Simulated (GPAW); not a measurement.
# Se K-edge XANES of Se on a S site in Ta2CS2

What would an atomic-resolution core-loss or X-ray measurement see at and around this defect? System: Se on a S site in Ta2CS2.

Program: GPAW 26.7.0. Level of theory: X-ray absorption from dipole matrix elements to empty bands, plane-wave PAW PBE, without spin-orbit coupling. Results are calculated unless marked as measured.

## Step 1: Starting point

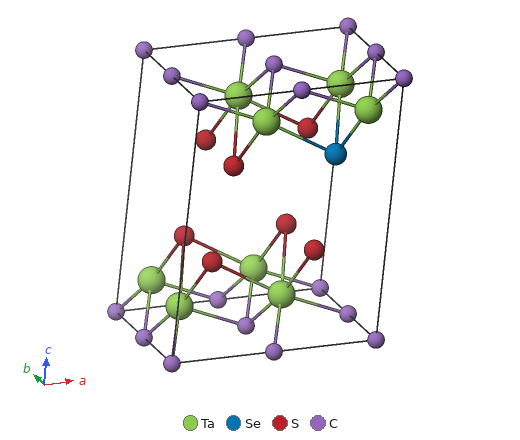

The starting structure, seen slightly off an axis (tantalum green, selenium blue, sulfur red, carbon purple). Bonds to atoms that aren't drawn are left out. Some periodic images of atoms are drawn too.

The cell holds 20 atoms: 8 Ta, 1 Se, 7 S and 4 C. Cell: a = 6.576 Å, b = 6.576 Å, c = 9.644 Å, α = 109.9°, β = 70.1°, γ = 120.0°. It derives from Ta2CS2. Se on a S site, neutral, in a 20-site supercell of Ta2CS2.

Coordinates:

```xyz
20
Lattice="-3.2878 5.6947 0.0000 -3.2878 -5.6947 0.0000 0.0000 3.7965 8.8648" Properties=species:S:1:pos:R:3 pbc="T T T"
Ta   -3.2878    1.8982    1.1835
Ta   -4.9318   -0.9491    1.1835
Ta   -3.2878   -3.7965    1.1835
Ta   -1.6439   -0.9491    1.1835
Ta   -3.2878    1.8982    7.6813
Ta   -1.6439    4.7456    7.6813
Ta   -3.2878    7.5929    7.6813
Ta   -4.9318    4.7456    7.6813
Se   -3.2878    5.6947    6.0789
S    -4.9318    2.8474    6.0789
S    -3.2878    0.0000    6.0789
S    -1.6439    2.8474    6.0789
S    -3.2878   -1.8982    2.7859
S    -1.6439    0.9491    2.7859
S    -3.2878    3.7965    2.7859
S    -4.9318    0.9491    2.7859
C     0.0000    0.0000    0.0000
C    -1.6439   -2.8474    0.0000
C    -3.2878    0.0000    0.0000
C    -1.6439    2.8474    0.0000
```

## Step 2: Relaxation

Bond lengths around the absorber set the edge shape, so the atoms are relaxed before any spectrum.

Contents of relax.py:

```python
import numpy as np
from ase import Atoms
from ase.parallel import parprint, paropen
from gpaw import GPAW, PW, FermiDirac, Mixer, MixerDif, setup_paths
from ase.optimize import BFGS

atoms = Atoms('Ta8SeS7C4',
    cell=[[-3.28784282, 5.69471082, 0],
     [-3.28784282, -5.69471082, 0],
     [0, 3.79647388, 8.86481825]],
    scaled_positions=[[0.6221631, 0.3778369, 0.1335107],
     [0.6221631, 0.8778369, 0.1335107],
     [0.1221631, 0.8778369, 0.1335107],
     [0.1221631, 0.3778369, 0.1335107],
     [0.3778369, 0.6221631, 0.8664893],
     [0.3778369, 0.1221631, 0.8664893],
     [0.8778369, 0.1221631, 0.8664893],
     [0.8778369, 0.6221631, 0.8664893],
     [0.771422, 0.228578, 0.6857341],
     [0.771422, 0.728578, 0.6857341],
     [0.271422, 0.728578, 0.6857341],
     [0.271422, 0.228578, 0.6857341],
     [0.228578, 0.771422, 0.3142659],
     [0.228578, 0.271422, 0.3142659],
     [0.728578, 0.271422, 0.3142659],
     [0.728578, 0.771422, 0.3142659],
     [0, 0, 0],
     [0, 0.5, 0],
     [0.5, 0.5, 0],
     [0.5, 0, 0]],
    pbc=True)
atoms.calc = GPAW(legacy_gpaw=True, mode=PW(400, force_complex_dtype=True), xc='PBE', setups={},
    kpts={'size': (3, 3, 3), 'gamma': True}, occupations=FermiDirac(0.08),
    charge=0, mixer=Mixer(0.1, 5, 50), maxiter=150,
    convergence={'density': 0.0001, 'eigenstates': 1e-6}, txt='relax.txt')
steps = []
opt = BFGS(atoms, logfile='-')
opt.attach(lambda: steps.append([atoms.get_potential_energy(), float(np.linalg.norm(atoms.get_forces(), axis=1).max())]))
done = opt.run(fmax=0.06, steps=35)
out = dict(done=bool(done), steps=steps, frac=atoms.get_scaled_positions().tolist())
import json
with paropen('out.json', 'w') as f:
    json.dump(out, f)
```

Run with:

```console
$ OMP_NUM_THREADS=1 mpirun -n 4 gpaw python relax.py
```

Numbers of over 12 decimals in the logs are rounded to 6 here.

What it wrote:

```text
Input parameters:
  convergence: {density: 0.0001,
                eigenstates: 1e-06}
  kpts: {gamma: True,
         size: (3, 3, 3)}
  maxiter: 150
  mixer: {backend: pulay,
          beta: 0.1,
          method: separate,
          nmaxold: 5,
          weight: 50}
  mode: {ecut: 400.0,
         force_complex_dtype: True,
         name: pw}
  occupations: {fixmagmom: False,
                name: fermi-dirac,
[...]
Forces in eV/Ang:
[...]
18 C     0.00000   -0.00056    0.00677
 19 C     0.00049    0.00029    0.00677
Step     Time          Energy          fmax
BFGS:    0 01:24:32     -165.771129        3.119512
BFGS:    1 01:24:46     -165.953265        1.974713
BFGS:    2 01:25:00     -166.057428        0.702211
BFGS:    3 01:25:09     -166.075364        0.339921
[...]
BFGS:    7 01:25:44     -166.099005        0.081439
BFGS:    8 01:25:52     -166.099158        0.053483
[key lines of the parts left out:]
Converged after 6 iterations.
Dipole moment: (-0.000000, 1.051394, -0.855640) |e|*Ang
Free energy:   -166.099158
Fermi level: 8.84130
```

It took 1.9 min on 4 MPI ranks of AMD EPYC 9R45, shared host; peak memory 0.33 GiB.

In 8 steps the energy fell by 328 meV (energies extrapolated to zero smearing) and the largest force to 0.053 eV/Å. Atom 9 (Se; the text counts from 1, the script from 0) is among those that moved most, by 0.18 Å.

## Step 3: The field without a hole

A plain self-consistent run shows whether there is a gap, which decides the set-up of the core-hole run.

Contents of scf.py:

```python
import numpy as np
from ase import Atoms
from ase.parallel import parprint, paropen
from gpaw import GPAW, PW, FermiDirac, Mixer, MixerDif, setup_paths
from gpaw.test import gen
setup_paths.insert(0, '.')
gen('Se', name='nch1s', xcname='PBE', corehole=(1, 0, 0), write_xml=True)
from gpaw.mpi import world
world.barrier()

atoms = Atoms('Ta8SeS7C4',
    cell=[[-3.28784282, 5.69471082, 0],
     [-3.28784282, -5.69471082, 0],
     [0, 3.79647388, 8.86481825]],
    scaled_positions=[[0.6221621, 0.3778379, 0.1335119],
     [0.6208701, 0.8777585, 0.1346456],
     [0.1222414, 0.8777586, 0.1346458],
     [0.1222415, 0.3791299, 0.1346456],
     [0.3773112, 0.6226888, 0.8680682],
     [0.3752267, 0.1216125, 0.8680003],
     [0.8783873, 0.1216127, 0.8680004],
     [0.8783875, 0.6247733, 0.8680003],
     [0.7781874, 0.2218126, 0.6654385],
     [0.7716635, 0.7280382, 0.6844131],
     [0.2719619, 0.7280381, 0.6844127],
     [0.2719618, 0.2283365, 0.6844131],
     [0.2273165, 0.7726835, 0.3180501],
     [0.2282637, 0.2726984, 0.3171325],
     [0.7273016, 0.2726984, 0.3171321],
     [0.7273016, 0.7717363, 0.3171325],
     [0.9995285, 0.0004715, 0.0014149],
     [0.9996251, 0.4999896, 0.0003543],
     [0.5000108, 0.4999892, 0.0003538],
     [0.5000104, 0.0003749, 0.0003543]],
    pbc=True)
atoms.calc = calc = GPAW(legacy_gpaw=True, mode=PW(400, force_complex_dtype=True), xc='PBE', setups={8: 'nch1s'},
    kpts={'size': (3, 3, 3), 'gamma': True}, occupations=FermiDirac(0.05),
    charge=0, mixer=Mixer(0.1, 5, 50), maxiter=150,
    convergence={'density': 0.0001, 'eigenstates': 1e-6}, txt='scf.txt')
energy = atoms.get_potential_energy() + calc.get_reference_energy()
ef = calc.get_fermi_level()
out = dict(energy=energy, fermi=ef, forces=atoms.get_forces().tolist())
parprint(f'all-electron energy {energy:.4f} eV, Fermi level {ef:.4f} eV')
ev = np.array([[calc.get_eigenvalues(k, s) for k in range(len(calc.get_ibz_k_points()))] for s in range(calc.get_number_of_spins())])
out['homo'], out['lumo'], out['counts'] = ev[ev < ef].max(), ev[ev > ef].min(), sorted(set((ev < ef).sum((0, 2)).tolist()))
out['filled'] = (ev[:, 0] < ef).sum(1).tolist()
import json
with paropen('out.json', 'w') as f:
    json.dump(out, f)
```

Run with:

```console
$ OMP_NUM_THREADS=1 mpirun -n 4 gpaw python scf.py
```

What it wrote:

```text
Input parameters:
  convergence: {density: 0.0001,
                eigenstates: 1e-06}
  kpts: {gamma: True,
         size: (3, 3, 3)}
  maxiter: 150
  mixer: {backend: pulay,
          beta: 0.1,
          method: separate,
          nmaxold: 5,
          weight: 50}
  mode: {ecut: 400.0,
         force_complex_dtype: True,
         name: pw}
  occupations: {fixmagmom: False,
                name: fermi-dirac,
                width: 0.05}
  setups: {8: nch1s}
  xc: PBE

Initialize ...

[... PAW data sets ...]

Reference energy: -3539596.915929  # eV

Spin-paired calculation

[... convergence settings ...]
Symmetries present (total): 2
  [... symmetry matrices ...]

27 k-points: 3 x 3 x 3 Monkhorst-Pack grid
10 k-points in the irreducible part of the Brillouin zone
       k-points in crystal coordinates                weights
   0:     0.00000000    0.00000000    0.00000000          1/27
   1:     0.00000000    0.00000000    0.33333333          2/27
   2:     0.33333333   -0.33333333   -0.33333333          2/27
   3:     0.33333333   -0.33333333    0.00000000          2/27
   4:     0.33333333   -0.33333333    0.33333333          2/27
   5:     0.33333333    0.00000000   -0.33333333          4/27
   6:     0.33333333    0.00000000    0.00000000          4/27
   7:     0.33333333    0.00000000    0.33333333          4/27
   8:     0.33333333    0.33333333    0.00000000          2/27
   9:     0.33333333    0.33333333    0.33333333          4/27

Wave functions: Plane wave expansion
  Cutoff energy: 400.000 eV
  Number of coefficients (min, max): 6017, 6047
  Pulay-stress correction: 0.000000 eV/Ang^3 (de/decut=0.000000)
  Using FFTW library
  Wavefunction extrapolation:
    Improved wavefunction reuse through dual PAW basis

Occupation numbers: Fermi-Dirac:
  width: 0.0500  # eV

Eigensolver
   Davidson(niter=2)

Densities:
  Coarse grid: 32*32*45 grid
  Fine grid: 64*64*90 grid
  Total Charge: 0.000000

Density mixing:
  Method: separate
  Backend: pulay
  Linear mixing parameter: 0.1
  old densities: 5
  Width of damping distribution: 1.1
  Damping of long wavelength oscillations: 50

[... Hamiltonian set-up ...]
Number of atoms: 20
Number of atomic orbitals: 152
Number of bands in calculation: 105
Number of valence electrons: 168
Bands to converge: occupied

... initialized

Initializing position-dependent things.

Density initialized from atomic densities
Creating initial wave functions:
  105 bands from LCAO basis set

                  Ta
            Ta      Ta

              Ta Se
           S       S

             S

                S
          S       S
                 C
            S Ta
         TaC     TaC
             C
           Ta

Atomic positions and initial magnetic moments

Positions:
   0 Ta    -3.287843    1.898230    1.183559    ( 0.0000,  0.0000,  0.0000)
   1 Ta    -4.927255   -0.951727    1.193609    ( 0.0000,  0.0000,  0.0000)
   2 Ta    -3.287843   -3.791273    1.193611    ( 0.0000,  0.0000,  0.0000)
   3 Ta    -1.648430   -0.951727    1.193609    ( 0.0000,  0.0000,  0.0000)
   4 Ta    -3.287843    1.898244    7.695267    ( 0.0000,  0.0000,  0.0000)
   5 Ta    -1.633529    4.739600    7.694665    ( 0.0000,  0.0000,  0.0000)
   6 Ta    -3.287843    7.604953    7.694666    ( 0.0000,  0.0000,  0.0000)
[...]
17 C     -4.930497    2.846625    0.003141    ( 0.0000,  0.0000,  0.0000)
  18 C     -3.287843    0.001466    0.003136    ( 0.0000,  0.0000,  0.0000)
  19 C     -1.645188    2.846625    0.003141    ( 0.0000,  0.0000,  0.0000)

Unit cell:
           periodic     x           y           z      points  spacing
  1. axis:    yes   -3.287843    5.694711    0.000000    32     0.1740
  2. axis:    yes   -3.287843   -5.694711    0.000000    32     0.1740
  3. axis:    yes    0.000000    3.796474    8.864818    45     0.1970

  Lengths:   6.575686   6.575686   9.643558
  Angles:  109.933952  70.066048 120.000000

Effective grid spacing dv^(1/3) = 0.1931

iter:   1  -176.250852
iter:   2  -170.856141   -0.76  -1.06
iter:   3  -165.934354   -0.25  -1.15
iter:   4  -165.984696   -1.44  -1.49
iter:   5  -166.031432   -2.25  -1.54
iter:   6  -166.298918   -1.29  -1.62
iter:   7  -166.045072   -2.51  -2.00
iter:   8  -166.241252   -1.57  -2.23
iter:   9  -166.009879   -2.12  -2.07
iter:  10  -166.013112   -2.92  -2.95
iter:  11  -166.017903c  -3.19  -3.03
iter:  12  -166.012864c  -4.57  -2.82
iter:  13  -166.011475c  -3.60  -3.05
iter:  14  -166.011500c  -4.70  -3.61
iter:  15  -166.011463c  -4.91  -3.65
iter:  16  -166.011452c  -5.09  -3.82
iter:  17  -166.011420c  -6.24c -3.84
iter:  18  -166.011419c  -6.37c -4.38c

Converged after 18 iterations.

Dipole moment: (-0.000000, 1.051159, -0.858339) |e|*Ang

Energy contributions relative to reference atoms: (reference = -3539596.915929)

Kinetic:       +144.251365
Potential:     -159.000513
External:        +0.000000
XC:            -149.887480
Entropy (-ST):   -0.076810
Local:           -1.336387
SIC:             +0.000000
--------------------------
Free energy:   -166.049825
Extrapolated:  -166.011419

Showing only first 2 kpts
 Kpt  Band  Eigenvalues  Occupancy
  0    82      8.28722    1.99997
  0    83      8.79310    1.44115
  0    84      8.87595    0.65929
  0    85      8.87598    0.65908

  1    82      8.28570    1.99997
  1    83      8.83384    1.06615
  1    84      8.83386    1.06593
  1    85      9.13130    0.00594

Fermi level: 8.84046

No gap
No difference between direct/indirect transitions

Forces in eV/Ang:
  0 Ta    0.00000   -0.00001    0.01805
  1 Ta    0.01323   -0.00765    0.01304
  2 Ta    0.00000    0.01525    0.01304
  3 Ta   -0.01323   -0.00765    0.01304
  4 Ta    0.00000    0.00002   -0.00022
  5 Ta    0.02034   -0.01172    0.02692
  6 Ta    0.00000    0.02350    0.02691
[...]
17 C    -0.00560    0.00324    0.00763
 18 C     0.00000   -0.00647    0.00762
 19 C     0.00560    0.00324    0.00763
Scalar-relativistic atomic PBE calculation for Se (Selenium, Z=34)
Core hole in 1s state (1s occupation: 2.0)
600 radial gridpoints.
|------------------------------------------------|
|------------------------------------------------|
[... the atom generator's iteration count ...]

Energy contributions:
-------------------------
Kinetic:    +2477.789467
XC:           -87.790224
Potential:  -4819.259293
-------------------------
Total:      -2429.260050

state      eigenvalue         ekin         rmax
-----------------------------------------------
1s^2.0 :  -459.242753   587.200225        0.029
2s^2.0 :   -59.035804   114.329805        0.165
2p^6.0 :   -51.951958   111.151680        0.132
3s^2.0 :    -7.842399    26.895981        0.502
3p^6.0 :    -5.622421    24.303443        0.500
3d^10.0:    -1.952373    19.200755        0.453
4s^2.0 :    -0.634914     3.625453        1.511
4p^4.0 :    -0.239319     2.237064        1.809
-----------------------------------------------
(units: Bohr and Hartree)

Generating PAW setup
Kinetic energy of the core from tauc = 2492.234147824937
Cutoffs:
rc(s)=1.600
rc(p)=1.900
rc(d)=1.600
rc(vbar)=1.440
rc(comp)=1.600
rc(nct)=1.900

Kinetic energy of the core states: 2461.590304
Charge: 0.0
Core electrons: 28.0
Valence electrons: 6.0
Pseudo-core charge: 1.078259
Shape function alpha=3.906
Pseudo-electron charge 7.368440
state    eigenvalue         norm
--------------------------------
4s(2) :    -0.634914     1.091049
*s    :     0.365086
4p(4) :    -0.239319     1.027021
*p    :     0.760681
*d    :     0.000000
--------------------------------

Diagonalizing with gridspacing h=0.050

state   all-electron     PAW
-------------------------------
4s:      -0.634914    -0.635422
4p:      -0.239319    -0.239692
*d:                    0.039336
*f:                    0.072876
-------------------------------
all-electron energy -3539762.9273 eV, Fermi level 8.8405 eV
```

Elapsed: 30 s, on 4 MPI ranks; peak memory 0.33 GiB; 2 min of CPU time.

The mesh shows no gap, so the system is treated as a metal and the core electron is put at the Fermi level (neutral cell).

## Step 4: Reference energy of the cell

The photon energy needs a difference of total energies, so the cell and mesh of the coming hole run are first run without a hole.

scf.py, as its differences from that of step 3:

```diff
@@ -36,3 +36,3 @@
 atoms.calc = calc = GPAW(legacy_gpaw=True, mode=PW(400, force_complex_dtype=True), xc='PBE', setups={8: 'nch1s'},
-    kpts={'size': (3, 3, 3), 'gamma': True}, occupations=FermiDirac(0.05),
+    kpts={'size': (3, 3, 3), 'gamma': True}, occupations=FermiDirac(0.1),
     charge=0, mixer=Mixer(0.1, 5, 50), maxiter=150,
```

What it wrote:

```text
Input parameters:
  convergence: {density: 0.0001,
                eigenstates: 1e-06}
  kpts: {gamma: True,
         size: (3, 3, 3)}
  maxiter: 150
  mixer: {backend: pulay,
          beta: 0.1,
          method: separate,
          nmaxold: 5,
          weight: 50}
  mode: {ecut: 400.0,
         force_complex_dtype: True,
         name: pw}
  occupations: {fixmagmom: False,
                name: fermi-dirac,
[...]
4s(2) :    -0.634914     1.091049
*s    :     0.365086
4p(4) :    -0.239319     1.027021
*p    :     0.760681
*d    :     0.000000
--------------------------------

Diagonalizing with gridspacing h=0.050

state   all-electron     PAW
-------------------------------
4s:      -0.634914    -0.635422
4p:      -0.239319    -0.239692
*d:                    0.039336
*f:                    0.072876
-------------------------------
all-electron energy -3539762.9557 eV, Fermi level 8.8456 eV
[key lines of the parts left out:]
Converged after 20 iterations.
Dipole moment: (-0.000000, 1.051841, -0.854074) |e|*Ang
Free energy:   -166.134257
Fermi level: 8.84565
```

The job ended after 32 s (4 MPI ranks; peak memory 0.32 GiB; 2.1 min of CPU time).

Reference energy: -3539762.956 eV with the cores included.

(Continued in part 2 of 3.)

[Banner, clock and machine lines of the logs are left out without a mark of their own.]

[Logs are printed without paths, hosts, clocks, repeated set-up lines and the standing remarks that a program may print on its own settings, such as how far it seeks lower states.]

[Hosts, paths, dates, database ids (printed as entryN), source tags and the programs' standing remarks are cut or masked in the printed files.]

[Lists of maxima count a maximum above −3 eV only where it reaches 4 % of the highest in the window and stands out from its surroundings by 2 % of it (1.5 % where it reaches 55 %); shoulders and weaker maxima are passed over, and of the rest the first, up to two pre-edge ones and the few strongest are named.]
